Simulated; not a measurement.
**Geometry relaxation, with input and output: CCuS2 (charge +1)**

- system: CCuS2, charge +1
- method: RKS PBE0-D4/def2-TZVP

Figures and captions count atoms from 1; the log counts them from 0 in places.

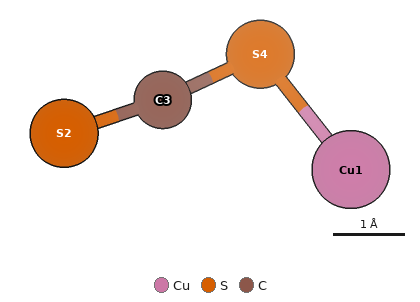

*The input geometry (ball-and-stick view, seen at an oblique angle; atoms are numbered from 1 in the order of the input). Sticks mark near contacts.*

## Input file
```yaml
crystal:
  periodic: [false, false, false]
  atoms:
    - {symbol: Cu, position_ang: [-0.236627, 0.210961, -2.134787]}
    - {symbol: S, position_ang: [1.034576, -0.925308, 1.611668]}
    - {symbol: C, position_ang: [0.119249, -0.106465, 0.676303]}
    - {symbol: S, position_ang: [-0.917197, 0.820812, -0.153185]}
basis:
  gaussian: {orbitals: def2-TZVP}
total_charge: 1
hamiltonian: {xc: pbe0, dispersion: d4}
relax: {f_tol: 0.005, max_steps: 200}
```

Hardware: 4 threads of Arm Neoverse V2, 23 GiB of memory available, shared host.

Launched with:
```bash
dft run in.yaml --threads 4 --pin off --events-out ev --progress --plain --max-ram 9574MiB
```

## The program's output
```
Functional definition: PBE0
  name "PBE0"
  cite "Adamo & Barone, J. Chem. Phys. 110, 6158 (1999) doi:10.1063/1.478522"
  cite "Perdew, Burke & Ernzerhof, Phys. Rev. Lett. 77, 3865 (1996) doi:10.1103/PhysRevLett.77.3865"
  parent pbe
  parameter a = 0.25
  parameter kappa = 0.804
  parameter beta = 0.06672455060314922
  exchange = (1 - a)*pbe_x(kappa = kappa, mu = beta*pi^2/3) + a*exact_x
  correlation = pbe_c(beta = beta)
1264 factors; their error is unknown
mean field evaluation 1: about -67306.7006 eV, gradient 1.4e2 eV
mean field evaluation 2: about -66189.0685 eV, gradient 5.8e2 eV
mean field evaluation 4: about -67321.3608 eV, gradient 6.6e1 eV
mean field evaluation 8: about -67327.0152 eV, gradient 1.5e0 eV
mean field evaluation 16: about -67327.1108 eV, gradient 5.9e-3 eV
mean field -67327.11082516 eV, -2474.2256868698 hartree, gradient 3.2e-5 eV, S^2 0.000000; 0 other end points of the search recorded, 0 dependent functions left out
the calculation of the forces begins
reference -67327.11085468 eV, -2474.2256879546 hartree; 33, 33 occupied and 117, 117 virtual orbitals, 1264 factors
relax step   1: F+E_penalty+E_count = -67327.22890144 eV  Δ(F+E_penalty+E_count) = +0.000e0 eV  max|allowed force component| = 9.828e-1 eV/Å  Δτ_max = 0.0000 Å  (35 SCF iters, accepted)
these checks for a lower state are left out or cut short: starts, cluster_reference, orbital_swaps, neighbouring_geometries, increment
1264 factors; their error is unknown
mean field -67327.13637993 eV, -2474.2266259903 hartree, gradient 2.5e-5 eV, S^2 0.000000; 0 other end points of the search recorded, 0 dependent functions left out
the calculation of the forces begins
reference -67327.13640944 eV, -2474.2266270748 hartree; 33, 33 occupied and 117, 117 virtual orbitals, 1264 factors
relax step   2: F+E_penalty+E_count = -67327.25478389 eV  Δ(F+E_penalty+E_count) = -2.588e-2 eV  max|allowed force component| = 4.587e-1 eV/Å  Δτ_max = 0.0144 Å  (36 SCF iters, accepted)
these checks for a lower state are left out or cut short: starts, cluster_reference, orbital_swaps, neighbouring_geometries, increment
1264 factors; their error is unknown
mean field evaluation 32: about -67327.0490 eV, gradient 1.9e0 eV
mean field -67327.14435033 eV, -2474.2269188971 hartree, gradient 2.5e-5 eV, S^2 0.000000; 0 other end points of the search recorded, 0 dependent functions left out
the calculation of the forces begins
reference -67327.14437986 eV, -2474.2269199825 hartree; 33, 33 occupied and 117, 117 virtual orbitals, 1264 factors
relax step   3: F+E_penalty+E_count = -67327.26279837 eV  Δ(F+E_penalty+E_count) = -8.014e-3 eV  max|allowed force component| = 6.443e-2 eV/Å  Δτ_max = 0.0142 Å  (36 SCF iters, accepted)
these checks for a lower state are left out or cut short: starts, cluster_reference, orbital_swaps, neighbouring_geometries, increment
1264 factors; their error is unknown
mean field -67327.14478246 eV, -2474.2269347774 hartree, gradient 2.3e-5 eV, S^2 0.000000; 0 other end points of the search recorded, 0 dependent functions left out
the calculation of the forces begins
reference -67327.14481200 eV, -2474.2269358632 hartree; 33, 33 occupied and 117, 117 virtual orbitals, 1264 factors
relax step   4: F+E_penalty+E_count = -67327.26317990 eV  Δ(F+E_penalty+E_count) = -3.815e-4 eV  max|allowed force component| = 2.938e-2 eV/Å  Δτ_max = 0.0045 Å  (37 SCF iters, accepted)
these checks for a lower state are left out or cut short: starts, cluster_reference, orbital_swaps, neighbouring_geometries, increment
1264 factors; their error is unknown
mean field -67327.14516648 eV, -2474.2269488902 hartree, gradient 2.3e-5 eV, S^2 0.000000; 0 other end points of the search recorded, 0 dependent functions left out
the calculation of the forces begins
reference -67327.14519605 eV, -2474.2269499767 hartree; 33, 33 occupied and 117, 117 virtual orbitals, 1264 factors
relax step   5: F+E_penalty+E_count = -67327.26338510 eV  Δ(F+E_penalty+E_count) = -2.052e-4 eV  max|allowed force component| = 8.988e-3 eV/Å  Δτ_max = 0.0082 Å  (37 SCF iters, accepted)
these checks for a lower state are left out or cut short: starts, cluster_reference, orbital_swaps, neighbouring_geometries, increment
1264 factors; their error is unknown
mean field -67327.14522841 eV, -2474.2269511658 hartree, gradient 8.0e-5 eV, S^2 0.000000; 0 other end points of the search recorded, 0 dependent functions left out
the calculation of the forces begins
reference -67327.14525798 eV, -2474.2269522525 hartree; 33, 33 occupied and 117, 117 virtual orbitals, 1264 factors
relax step   6: F+E_penalty+E_count = -67327.26339492 eV  Δ(F+E_penalty+E_count) = -9.826e-6 eV  max|allowed force component| = 1.619e-3 eV/Å  Δτ_max = 0.0024 Å  (26 SCF iters, accepted)
1264 factors; their error is unknown
mean field evaluation 64: about -66195.2975 eV, gradient 5.8e2 eV
```

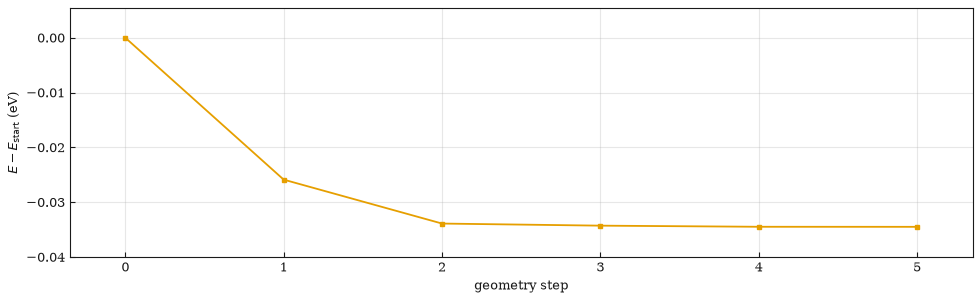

*Progress of the relaxation, step by step (the first geometry is step 0 here and step 1 in the log).*

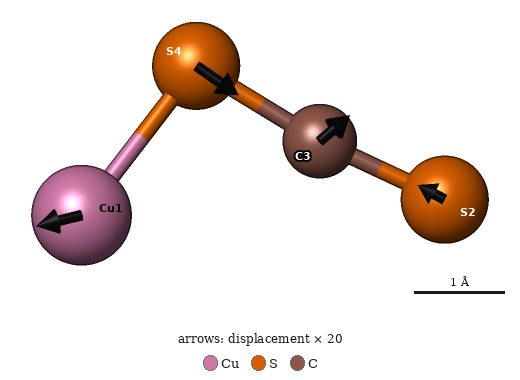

*The starting structure with the displacements as black arrows, magnified 20 times (ball-and-stick view, seen at a tilt). The two geometries are laid on each other by the best rigid fit.*

After 5 geometry steps the energy has fallen by 0.034 eV. Largest force component: 0.98 eV/Å at the start, 0.0016 eV/Å at the end. S4 moves most after the best rigid fit: 0.029 Å. Largest moves by element: S 0.029 Å, Cu 0.027 Å, C 0.023 Å. Among the contacts that change: S2–C3 1.544 → 1.517 Å, Cu1–S4 2.182 → 2.205 Å, C3–S4 1.619 → 1.598 Å. Among the angles that change: Cu1–S4–C3 96.1° → 98.1°. (Atoms are counted from 1 in the order of the input.)

```
mean field -67327.14522841 eV, -2474.2269511659 hartree, gradient 8.0e-5 eV, S^2 0.000000; 1 other end points of the search recorded, 0 dependent functions left out
the calculation of the forces begins
reference -67327.14525798 eV, -2474.2269522525 hartree; 33, 33 occupied and 117, 117 virtual orbitals, 1264 factors
Total energy: -67327.26342449 eV, -2474.2312947918 hartree
Atom 0 at    -0.240774     0.214663    -2.160895 Å, force    -0.000359     0.000321     0.000122 eV/Å
Atom 1 at     1.023639    -0.915523     1.602327 Å, force    -0.000029     0.000026     0.000605 eV/Å
Atom 2 at     0.115155    -0.102792     0.698800 Å, force    -0.001232     0.001102    -0.001588 eV/Å
Atom 3 at    -0.898019     0.803653    -0.140233 Å, force     0.001619    -0.001449     0.000860 eV/Å
Dipole moment:     0.157608    -0.141246    -0.496358 e Å
```

## Trajectory as extended XYZ (Å, eV, eV/Å), 6 frames, from step=1 to step=6
```
4
Properties=species:S:1:pos:R:3:forces:R:3 step=1 energy=-67327.22890
Cu   -0.2366    0.2110   -2.1348    0.0434  -0.0389  -0.1541
S     1.0346   -0.9253    1.6117   -0.8858   0.7924  -0.9828
C     0.1192   -0.1065    0.6763    0.2869  -0.2565   0.5902
S    -0.9172    0.8208   -0.1532    0.5556  -0.4970   0.5466
4
Properties=species:S:1:pos:R:3:forces:R:3 step=2 energy=-67327.25478
Cu   -0.2339    0.2085   -2.1372    0.0203  -0.0182  -0.0996
S     1.0277   -0.9191    1.6006   -0.3905   0.3493  -0.4587
C     0.1176   -0.1050    0.6806    0.0831  -0.0743   0.2953
S    -0.9114    0.8157   -0.1441    0.2870  -0.2568   0.2631
4
Properties=species:S:1:pos:R:3:forces:R:3 step=3 energy=-67327.26280
Cu   -0.2361    0.2105   -2.1496   -0.0022   0.0019  -0.0242
S     1.0218   -0.9138    1.5973    0.0584  -0.0522   0.0194
C     0.1166   -0.1041    0.6894   -0.0644   0.0577   0.0306
S    -0.9022    0.8074   -0.1371    0.0082  -0.0074  -0.0258
4
Properties=species:S:1:pos:R:3:forces:R:3 step=4 energy=-67327.26318
Cu   -0.2369    0.2112   -2.1516    0.0026  -0.0024  -0.0290
S     1.0229   -0.9148    1.5971    0.0268  -0.0240   0.0116
C     0.1149   -0.1026    0.6933   -0.0100   0.0089   0.0294
S    -0.9008    0.8062   -0.1388   -0.0195   0.0174  -0.0120
4
Properties=species:S:1:pos:R:3:forces:R:3 step=5 energy=-67327.26338
Cu   -0.2399    0.2138   -2.1588    0.0010  -0.0009  -0.0078
S     1.0236   -0.9155    1.6009   -0.0006   0.0006  -0.0002
C     0.1148   -0.1025    0.6980    0.0079  -0.0070   0.0090
S    -0.8986    0.8041   -0.1401   -0.0082   0.0074  -0.0010
4
Properties=species:S:1:pos:R:3:forces:R:3 step=6 energy=-67327.26340
Cu   -0.2408    0.2147   -2.1609   -0.0004   0.0003   0.0001
S     1.0236   -0.9155    1.6023    0.0000   0.0000   0.0006
C     0.1152   -0.1028    0.6988   -0.0012   0.0011  -0.0016
S    -0.8980    0.8037   -0.1402    0.0016  -0.0014   0.0009
```

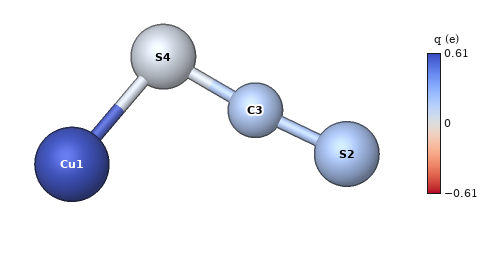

*Mulliken charges, as the colour of each atom (ball-and-stick view, seen at a tilt; atoms are numbered from 1 in the order of the input; Mulliken charges depend strongly on the basis).*

By element: Cu +0.58, S +0.04 to +0.20 and C +0.18 e.

## Results in brief

| quantity | value |
| --- | --- |
| outcome | converged |
| total energy | −67327.2634 eV |
| mean-field energy | −67327.1453 eV |
| dispersion energy | −0.1182 eV |
| SCF solution under orbital rotations | stable |
| largest force (length of the vector) at the end | 0.002 eV/Å |
| wall time | 14 s (CPU time 52 s) |
| peak memory | 0.41 GiB |
